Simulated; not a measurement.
# SiN (quartet): wave-function methods side by side at distance Si1–N2 = 2.033 Å, 6-31G

Aim: climb from Hartree-Fock through coupled cluster and multireference methods for SiN (quartet) at one geometry and basis, and see what each rung misses.

Computed with an electronic-structure code, Gaussian basis. Level: 6-31G, core rule «outside noble gas», up to 6 orbitals frozen.

The runs, in order: UHF; CCSD(T) on ROHF; CCSD(T) on UHF; BCCD(T) on ROHF; CISD; CCSDT(Q) on ROHF; CCSDT(Q) on UHF; CISDTQ; CCSDTQ on ROHF; CCSDTQ on UHF; CASSCF and MRCISD+Q, 5 electrons in 5 orbitals; CASSCF and NEVPT2, 5 electrons in 5 orbitals; CASSCF and MRCISD+Q, 9 electrons in 8 orbitals; CASSCF and NEVPT2, 9 electrons in 8 orbitals; Full CI; Full CI in the symmetry of the determinant.

23 further runs of the same task are left out: 1 for a known fault of the program, 19 that didn't finish, 3 set aside as unsound or not needed.

### 1 The system

The geometry derives from a PBE0/def2-TZVP stationary point (not a proven minimum). One bond is set to the value named and the two fragments are kept rigid.

2 atoms, charge 0, spin multiplicity 4.

Atoms are counted from 1 here; the program's logs count them from 0.

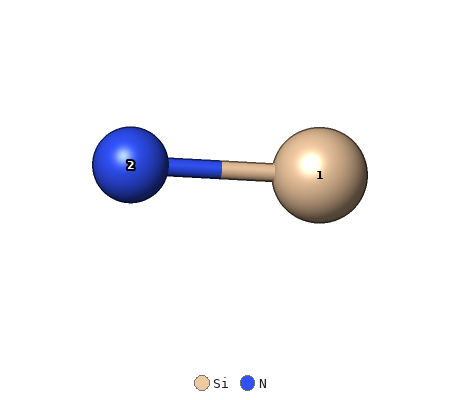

The geometry (silicon light orange, nitrogen blue); atoms are numbered from 1 in the order of the file.

In the tables R marks a restricted open-shell determinant and U an unrestricted one; 'pair' is the active space of 5 electrons in 5 orbitals; 'valence' is the active space of 9 electrons in 8 orbitals; energies count from the table's Hartree-Fock row.

### 2 UHF

in.yaml

```yaml
crystal:
  periodic: [false, false, false]
  atoms:
    - {symbol: Si, position_ang: [0.000000, 0.000000, 0.000000]}
    - {symbol: N, position_ang: [0.000000, 0.000000, 2.033000]}
basis:
  gaussian: {orbitals: 6-31G}
magnetization: {spin_polarized: true, initial_magnetization: 3}
hamiltonian: {xc: hf}
output: {orbitals: {seedname: orbitals}}
```

Command:

```
$ dft run in.yaml --threads 1 --pin off --events-out ev --progress --plain --max-ram 2393MiB
```

The program printed:

```text
Functional definition: HF
  name "HF"
  cite "Fock, Z. Phys. 61, 126 (1930) doi:10.1007/BF01340294"
  parent pbe
  exchange = exact_x
  correlation = 0
272 factors; integrals over basis functions are off by at most 1.3e-4 eV
mean field evaluation 1: about -9338.2689 eV, gradient 6.6e0 eV
mean field evaluation 2: about -9338.3315 eV, gradient 6.5e0 eV
mean field evaluation 4: about -9338.7323 eV, gradient 1.0e0 eV
mean field evaluation 8: about -9338.7543 eV, gradient 1.3e-1 eV
mean field evaluation 16: about -9338.7557 eV, gradient 2.3e-5 eV
mean field evaluation 32: about -9338.7433 eV, gradient 2.1e-1 eV
mean field evaluation 64: about -9337.9777 eV, gradient 2.9e0 eV
mean field evaluation 96: about -9338.2276 eV, gradient 4.9e-6 eV
mean field evaluation 128: about -9337.3683 eV, gradient 3.9e-1 eV
mean field -9338.75573095 eV, -343.1929430763 hartree, gradient 2.3e-5 eV, S^2 3.821029; 3 other end points of the search recorded, 0 dependent functions left out
reference -9338.75573095 eV, -343.1929430763 hartree; 12, 9 occupied and 10, 13 virtual orbitals, 272 factors
Total energy: -9338.75573095 eV, -343.1929430763 hartree
```

Run time: 0.3 s. Hardware: 1 thread of Arm Neoverse V1, shared host.

From the report: ⟨S²⟩ of the determinant 3.821 (pure quartet: 3.75).

### 3 CCSD(T) on ROHF

in.yaml

```yaml
crystal:
  periodic: [false, false, false]
  atoms:
    - {symbol: Si, position_ang: [0.000000, 0.000000, 0.000000]}
    - {symbol: N, position_ang: [0.000000, 0.000000, 2.033000]}
basis:
  gaussian: {orbitals: 6-31G}
magnetization: {spin_polarized: false, initial_magnetization: 3}
correlation: {method: ccsd_t, electrons: outside_noble_gas}
output: {forces: true}
```

The command is unchanged.

The program printed, shortened:

```text
Functional definition: HF
  name "HF"
  cite "Fock, Z. Phys. 61, 126 (1930) doi:10.1007/BF01340294"
  parent pbe
[...]
272 factors; integrals over basis functions are off by at most 1.3e-4 eV
[...]
mean field -9338.60692388 eV, -343.1874745173 hartree, gradient 9.0e-6 eV, S^2 3.750000; 14 other end points of the search recorded, 0 dependent functions left out
[...]
determinant -9338.60692388 eV, -343.1874745173 hartree, with singles and doubles -9341.52894693 eV, -343.2948568838 hartree
determinant -9337.54962676 eV, -343.1486195649 hartree, with singles and doubles -9341.05690922 eV, -343.2775098181 hartree
determinant -9337.19407868 eV, -343.1355534139 hartree, with singles and doubles -9340.49908295 eV, -343.2570100806 hartree
determinant -9338.60692388 eV, -343.1874745173 hartree, with singles and doubles -9341.53220623 eV, -343.2949766610 hartree
determinant -9337.54962676 eV, -343.1486195649 hartree, with singles and doubles -9341.11567775 eV, -343.2796695217 hartree
6 core orbitals not correlated: weight in the atoms' cores, before any rotation towards them, 1.000 or more for the frozen orbitals, at most 0.000 for the correlated occupied ones
reference -9338.60692388 eV, -343.1874745173 hartree; 6, 3 occupied and 10, 13 virtual orbitals, 272 factors
second order -2.22743990 eV of doubles, -0.04834224 eV of singles
cycle   1  -2.92528495 eV  change   -2.6e-6 eV  update   1.9e-6
[...]
cycle   4  -2.92528509 eV  change    7.0e-7 eV  update   2.7e-7
perturbative correction -0.05604293 eV, -0.0020595399 hartree
[...]
Total energy: -9341.58825190 eV, -343.2970363015 hartree
Atom 0 at     0.000000     0.000000     0.000000 Å, force    -0.000000     0.000000    -0.280345 eV/Å
Atom 1 at     0.000000     0.000000     2.033000 Å, force     0.000000     0.000000     0.280345 eV/Å
Dipole moment:    -0.000000     0.000000    -0.342410 e Å
```

It took 1.8 s on 1 thread of Arm Neoverse V1, shared host.

From the report: correlation -2.9813 eV; T1 0.028; largest double amplitude 0.08.

### 4 CCSD(T) on UHF

in.yaml: that of step 3 with these lines changed.

```diff
@@ -7,3 +7,3 @@
   gaussian: {orbitals: 6-31G}
-magnetization: {spin_polarized: false, initial_magnetization: 3}
+magnetization: {spin_polarized: true, initial_magnetization: 3}
 correlation: {method: ccsd_t, electrons: outside_noble_gas}
```

Same command.

The program printed, shortened:

```text
Functional definition: HF
  name "HF"
  cite "Fock, Z. Phys. 61, 126 (1930) doi:10.1007/BF01340294"
  parent pbe
[...]
272 factors; integrals over basis functions are off by at most 1.3e-4 eV
[...]
mean field -9338.75573095 eV, -343.1929430763 hartree, gradient 8.8e-6 eV, S^2 3.821031; 15 other end points of the search recorded, 0 dependent functions left out
determinant -9338.75573095 eV, -343.1929430763 hartree, with singles and doubles -9341.53113971 eV, -343.2949374669 hartree
determinant -9338.22761211 eV, -343.1735350670 hartree, with singles and doubles -9341.09232016 eV, -343.2788111460 hartree
determinant -9337.39529029 eV, -343.1429478044 hartree, with singles and doubles -9340.51212498 eV, -343.2574893664 hartree
determinant -9336.21424558 eV, -343.0995452117 hartree, with singles and doubles -9338.93302449 eV, -343.1994584939 hartree
[...]
determinant -9338.22761211 eV, -343.1735350670 hartree, with singles and doubles -9341.23846946 eV, -343.2841820338 hartree
6 core orbitals not correlated: weight in the atoms' cores, before any rotation towards them, 1.000 or more for the frozen orbitals, at most 0.000 for the correlated occupied ones
reference -9338.75573095 eV, -343.1929430763 hartree; 6, 3 occupied and 10, 13 virtual orbitals, 272 factors
second order -2.12620467 eV of doubles, -0.00000000 eV of singles
cycle   1  -2.77948949 eV  change    6.4e-7 eV  update   3.2e-6
[...]
cycle   5  -2.77948979 eV  change   -9.8e-8 eV  update   1.7e-7
perturbative correction -0.05335289 eV, -0.0019606824 hartree
[...]
Total energy: -9341.58857362 eV, -343.2970481243 hartree
Atom 0 at     0.000000     0.000000     0.000000 Å, force     0.000000     0.000000    -0.275550 eV/Å
Atom 1 at     0.000000     0.000000     2.033000 Å, force    -0.000000     0.000000     0.275550 eV/Å
Dipole moment:    -0.000000    -0.000000    -0.342322 e Å
```

Run time: 2.2 s. Hardware: 1 thread of Arm Neoverse V1, shared host.

From the report: ⟨S²⟩ of the determinant 3.821 (pure quartet: 3.75); correlation -2.8328 eV; T1 0.029; largest double amplitude 0.08.

### 5 BCCD(T) on ROHF

in.yaml

```yaml
crystal:
  periodic: [false, false, false]
  atoms:
    - {symbol: Si, position_ang: [0.000000, 0.000000, 0.000000]}
    - {symbol: N, position_ang: [0.000000, 0.000000, 2.033000]}
basis:
  gaussian: {orbitals: 6-31G}
magnetization: {spin_polarized: false, initial_magnetization: 3}
correlation: {method: bccd_t, electrons: outside_noble_gas}
```

Same command.

The program printed, shortened:

```text
Functional definition: HF
  name "HF"
  cite "Fock, Z. Phys. 61, 126 (1930) doi:10.1007/BF01340294"
  parent pbe
[...]
272 factors; integrals over basis functions are off by at most 1.3e-4 eV
[...]
mean field -9338.60692388 eV, -343.1874745173 hartree, gradient 9.0e-6 eV, S^2 3.750000; 14 other end points of the search recorded, 0 dependent functions left out
[...]
determinant -9338.60692388 eV, -343.1874745173 hartree, with singles and doubles -9341.52894693 eV, -343.2948568838 hartree
determinant -9337.54962676 eV, -343.1486195649 hartree, with singles and doubles -9341.05690922 eV, -343.2775098181 hartree
determinant -9337.19407868 eV, -343.1355534139 hartree, with singles and doubles -9340.49908295 eV, -343.2570100806 hartree
determinant -9338.60692388 eV, -343.1874745173 hartree, with singles and doubles -9341.53220623 eV, -343.2949766610 hartree
determinant -9337.54962676 eV, -343.1486195649 hartree, with singles and doubles -9341.11567775 eV, -343.2796695217 hartree
6 core orbitals not correlated: weight in the atoms' cores, before any rotation towards them, 1.000 or more for the frozen orbitals, at most 0.000 for the correlated occupied ones
reference -9338.60692388 eV, -343.1874745173 hartree; 6, 3 occupied and 10, 13 virtual orbitals, 272 factors
second order -2.22743990 eV of doubles, -0.04834224 eV of singles
cycle   1  -2.91787263 eV  change    7.4e-3 eV  update   9.3e-3
[...]
cycle  11  -2.91331366 eV  change    4.6e-6 eV  update   4.7e-6
perturbative correction -0.06636524 eV, -0.0024388775 hartree
Total energy: -9341.58660278 eV, -343.2969756973 hartree
```

It took 1.7 s on 1 thread of Arm Neoverse V1, shared host.

From the report: correlation -2.9797 eV; largest double amplitude 0.08.

### 6 CISD

in.yaml: that of step 5 with these lines changed.

```diff
@@ -8,2 +8,2 @@
 magnetization: {spin_polarized: false, initial_magnetization: 3}
-correlation: {method: bccd_t, electrons: outside_noble_gas}
+correlation: {active_space: {ras: {orbitals: [3, 3, 10], electrons: 9, max_holes: 2, max_particles: 2}, fixed_orbitals: true}}
```

Same command.

The program printed, shortened:

```text
Functional definition: HF
  name "HF"
  cite "Fock, Z. Phys. 61, 126 (1930) doi:10.1007/BF01340294"
  parent pbe
[...]
272 factors; integrals over basis functions are off by at most 1.3e-4 eV
[...]
mean field -9338.60692388 eV, -343.1874745173 hartree, gradient 9.0e-6 eV, S^2 3.750000; 14 other end points of the search recorded, 0 dependent functions left out
reference -9338.60692388 eV, -343.1874745173 hartree; 12, 9 occupied and 10, 13 virtual orbitals, 272 factors
state -9341.40426319 eV, -343.2902748412 hartree
Total energy: -9341.40426319 eV, -343.2902748412 hartree
```

Run time: 0.93 s. Hardware: 1 thread of Arm Neoverse V1, shared host.

From the report: 3,223 determinants.

### 7 CCSDT(Q) on ROHF

in.yaml: that of step 6 with these lines changed.

```diff
@@ -8,2 +8,2 @@
 magnetization: {spin_polarized: false, initial_magnetization: 3}
-correlation: {active_space: {ras: {orbitals: [3, 3, 10], electrons: 9, max_holes: 2, max_particles: 2}, fixed_orbitals: true}}
+correlation: {method: ccsdt_q, electrons: outside_noble_gas}
```

Same command.

The program printed, shortened:

```text
Functional definition: HF
  name "HF"
  cite "Fock, Z. Phys. 61, 126 (1930) doi:10.1007/BF01340294"
  parent pbe
[...]
456 factors; integrals over basis functions are off by at most 4.6e-8 eV
[...]
mean field -9338.60700704 eV, -343.1874775734 hartree, gradient 9.1e-6 eV, S^2 3.750000; 14 other end points of the search recorded, 0 dependent functions left out
[...]
determinant -9338.60700704 eV, -343.1874775734 hartree, with singles and doubles -9341.52902998 eV, -343.2948599358 hartree
determinant -9337.54971748 eV, -343.1486228987 hartree, with singles and doubles -9341.05698591 eV, -343.2775126363 hartree
determinant -9337.19419613 eV, -343.1355577302 hartree, with singles and doubles -9340.49919228 eV, -343.2570140984 hartree
determinant -9338.60700704 eV, -343.1874775734 hartree, with singles and doubles -9341.53228980 eV, -343.2949797320 hartree
determinant -9337.54971748 eV, -343.1486228987 hartree, with singles and doubles -9341.11574911 eV, -343.2796721443 hartree
[...]
6 core orbitals not correlated: weight in the atoms' cores, before any rotation towards them, 1.000 or more for the frozen orbitals, at most 0.000 for the correlated occupied ones
reference -9338.60700704 eV, -343.1874775734 hartree; 6, 3 occupied and 10, 13 virtual orbitals, 456 factors
second order -2.22746198 eV of doubles, -0.04834235 eV of singles
cycle   1  -2.64918160 eV  change   -3.7e-1 eV  update   7.4e-2
[...]
cycle  23  -3.00132529 eV  change   -3.7e-7 eV  update   2.7e-7
perturbative correction -0.00691391 eV, -0.0002540815 hartree
Total energy: -9341.61524624 eV, -343.2980283251 hartree
```

Run time: 4.2 s. Hardware: 1 thread of Arm Neoverse V1, shared host.

From the report: correlation -3.0082 eV; T1 0.028; largest double amplitude 0.09.

### 8 CCSDT(Q) on UHF

in.yaml: that of step 7 with these lines changed.

```diff
@@ -7,3 +7,3 @@
   gaussian: {orbitals: 6-31G}
-magnetization: {spin_polarized: false, initial_magnetization: 3}
+magnetization: {spin_polarized: true, initial_magnetization: 3}
 correlation: {method: ccsdt_q, electrons: outside_noble_gas}
```

Launched as before.

The program printed, shortened:

```text
Functional definition: HF
  name "HF"
  cite "Fock, Z. Phys. 61, 126 (1930) doi:10.1007/BF01340294"
  parent pbe
[...]
456 factors; integrals over basis functions are off by at most 4.6e-8 eV
[...]
mean field -9338.75581739 eV, -343.1929462529 hartree, gradient 9.7e-6 eV, S^2 3.821035; 15 other end points of the search recorded, 0 dependent functions left out
determinant -9338.75581739 eV, -343.1929462529 hartree, with singles and doubles -9341.53122273 eV, -343.2949405179 hartree
determinant -9338.22770170 eV, -343.1735383594 hartree, with singles and doubles -9341.09238668 eV, -343.2788135905 hartree
determinant -9337.39540063 eV, -343.1429518594 hartree, with singles and doubles -9340.51222783 eV, -343.2574931461 hartree
determinant -9336.21438441 eV, -343.0995503137 hartree, with singles and doubles -9338.93316517 eV, -343.1994636637 hartree
determinant -9335.46951141 eV, -343.0721767359 hartree, with singles and doubles -9337.83718853 eV, -343.1591872652 hartree
determinant -9338.75581739 eV, -343.1929462529 hartree, with singles and doubles -9341.53530411 eV, -343.2950905058 hartree
determinant -9338.22770170 eV, -343.1735383594 hartree, with singles and doubles -9341.23853352 eV, -343.2841843880 hartree
6 core orbitals not correlated: weight in the atoms' cores, before any rotation towards them, 1.000 or more for the frozen orbitals, at most 0.000 for the correlated occupied ones
reference -9338.75581739 eV, -343.1929462529 hartree; 6, 3 occupied and 10, 13 virtual orbitals, 456 factors
second order -2.12621972 eV of doubles, -0.00000000 eV of singles
cycle   1  -2.47956870 eV  change   -3.5e-1 eV  update   7.3e-2
[...]
cycle  22  -2.85366751 eV  change   -2.8e-7 eV  update   4.8e-7
perturbative correction -0.00707201 eV, -0.0002598914 hartree
Total energy: -9341.61655690 eV, -343.2980764910 hartree
```

Wall time 4.8 s (1 thread of Arm Neoverse V1, shared host).

From the report: ⟨S²⟩ of the determinant 3.821 (pure quartet: 3.75); correlation -2.8607 eV; T1 0.030; largest double amplitude 0.09.

### 9 CISDTQ

in.yaml

```yaml
crystal:
  periodic: [false, false, false]
  atoms:
    - {symbol: Si, position_ang: [0.000000, 0.000000, 0.000000]}
    - {symbol: N, position_ang: [0.000000, 0.000000, 2.033000]}
basis:
  gaussian: {orbitals: 6-31G}
magnetization: {spin_polarized: false, initial_magnetization: 3}
correlation: {active_space: {ras: {orbitals: [3, 3, 10], electrons: 9, max_holes: 4, max_particles: 4}, fixed_orbitals: true}}
```

The command is unchanged.

The program printed, shortened:

```text
Functional definition: HF
  name "HF"
  cite "Fock, Z. Phys. 61, 126 (1930) doi:10.1007/BF01340294"
  parent pbe
[...]
272 factors; integrals over basis functions are off by at most 1.3e-4 eV
[...]
mean field -9338.60692388 eV, -343.1874745173 hartree, gradient 9.0e-6 eV, S^2 3.750000; 14 other end points of the search recorded, 0 dependent functions left out
reference -9338.60692388 eV, -343.1874745173 hartree; 12, 9 occupied and 10, 13 virtual orbitals, 272 factors
state -9341.69921128 eV, -343.3011139834 hartree
Total energy: -9341.69921128 eV, -343.3011139834 hartree
```

Run time: 9 s. Hardware: 1 thread of Arm Neoverse V1, shared host.

From the report: 180,570 determinants.

### 10 CCSDTQ on ROHF

in.yaml: that of step 9 with these lines changed.

```diff
@@ -8,2 +8,2 @@
 magnetization: {spin_polarized: false, initial_magnetization: 3}
-correlation: {active_space: {ras: {orbitals: [3, 3, 10], electrons: 9, max_holes: 4, max_particles: 4}, fixed_orbitals: true}}
+correlation: {method: ccsdtq, electrons: outside_noble_gas}
```

Launched as before.

The program printed, shortened:

```text
Functional definition: HF
  name "HF"
  cite "Fock, Z. Phys. 61, 126 (1930) doi:10.1007/BF01340294"
  parent pbe
[...]
456 factors; integrals over basis functions are off by at most 4.6e-8 eV
[...]
mean field -9338.60700704 eV, -343.1874775734 hartree, gradient 9.1e-6 eV, S^2 3.750000; 14 other end points of the search recorded, 0 dependent functions left out
[...]
determinant -9338.60700704 eV, -343.1874775734 hartree, with singles and doubles -9341.52902998 eV, -343.2948599358 hartree
determinant -9337.54971748 eV, -343.1486228987 hartree, with singles and doubles -9341.05698591 eV, -343.2775126363 hartree
determinant -9337.19419613 eV, -343.1355577302 hartree, with singles and doubles -9340.49919228 eV, -343.2570140984 hartree
determinant -9338.60700704 eV, -343.1874775734 hartree, with singles and doubles -9341.53228980 eV, -343.2949797320 hartree
determinant -9337.54971748 eV, -343.1486228987 hartree, with singles and doubles -9341.11574911 eV, -343.2796721443 hartree
[...]
6 core orbitals not correlated: weight in the atoms' cores, before any rotation towards them, 1.000 or more for the frozen orbitals, at most 0.000 for the correlated occupied ones
reference -9338.60700704 eV, -343.1874775734 hartree; 6, 3 occupied and 10, 13 virtual orbitals, 456 factors
second order -2.22746198 eV of doubles, -0.04834235 eV of singles
cycle   1  -2.64918160 eV  change   -3.7e-1 eV  update   7.4e-2
[...]
cycle  25  -3.00941479 eV  change   -2.8e-7 eV  update   7.0e-7
Total energy: -9341.61642183 eV, -343.2980715271 hartree
```

It took 27 s on 1 thread of Arm Neoverse V1, shared host.

From the report: correlation -3.0094 eV; T1 0.028; largest double amplitude 0.09.

### 11 CCSDTQ on UHF

in.yaml: that of step 10 with these lines changed.

```diff
@@ -7,3 +7,3 @@
   gaussian: {orbitals: 6-31G}
-magnetization: {spin_polarized: false, initial_magnetization: 3}
+magnetization: {spin_polarized: true, initial_magnetization: 3}
 correlation: {method: ccsdtq, electrons: outside_noble_gas}
```

The command is unchanged.

The program printed, shortened:

```text
Functional definition: HF
  name "HF"
  cite "Fock, Z. Phys. 61, 126 (1930) doi:10.1007/BF01340294"
  parent pbe
[...]
456 factors; integrals over basis functions are off by at most 4.6e-8 eV
[...]
mean field -9338.75581739 eV, -343.1929462529 hartree, gradient 9.7e-6 eV, S^2 3.821035; 15 other end points of the search recorded, 0 dependent functions left out
determinant -9338.75581739 eV, -343.1929462529 hartree, with singles and doubles -9341.53122273 eV, -343.2949405179 hartree
determinant -9338.22770170 eV, -343.1735383594 hartree, with singles and doubles -9341.09238668 eV, -343.2788135905 hartree
determinant -9337.39540063 eV, -343.1429518594 hartree, with singles and doubles -9340.51222783 eV, -343.2574931461 hartree
determinant -9336.21438441 eV, -343.0995503137 hartree, with singles and doubles -9338.93316517 eV, -343.1994636637 hartree
determinant -9335.46951141 eV, -343.0721767359 hartree, with singles and doubles -9337.83718853 eV, -343.1591872652 hartree
determinant -9338.75581739 eV, -343.1929462529 hartree, with singles and doubles -9341.53530411 eV, -343.2950905058 hartree
determinant -9338.22770170 eV, -343.1735383594 hartree, with singles and doubles -9341.23853352 eV, -343.2841843880 hartree
6 core orbitals not correlated: weight in the atoms' cores, before any rotation towards them, 1.000 or more for the frozen orbitals, at most 0.000 for the correlated occupied ones
reference -9338.75581739 eV, -343.1929462529 hartree; 6, 3 occupied and 10, 13 virtual orbitals, 456 factors
second order -2.12621972 eV of doubles, -0.00000000 eV of singles
cycle   1  -2.47956870 eV  change   -3.5e-1 eV  update   7.3e-2
[...]
cycle  25  -2.86149400 eV  change   -3.3e-7 eV  update   9.5e-7
Total energy: -9341.61731139 eV, -343.2981042179 hartree
```

Wall time 31 s (1 thread of Arm Neoverse V1, shared host); peak memory 0.25 GiB.

From the report: ⟨S²⟩ of the determinant 3.821 (pure quartet: 3.75); correlation -2.8615 eV; T1 0.030; largest double amplitude 0.09.

(Part 1 of 2 ends here.)
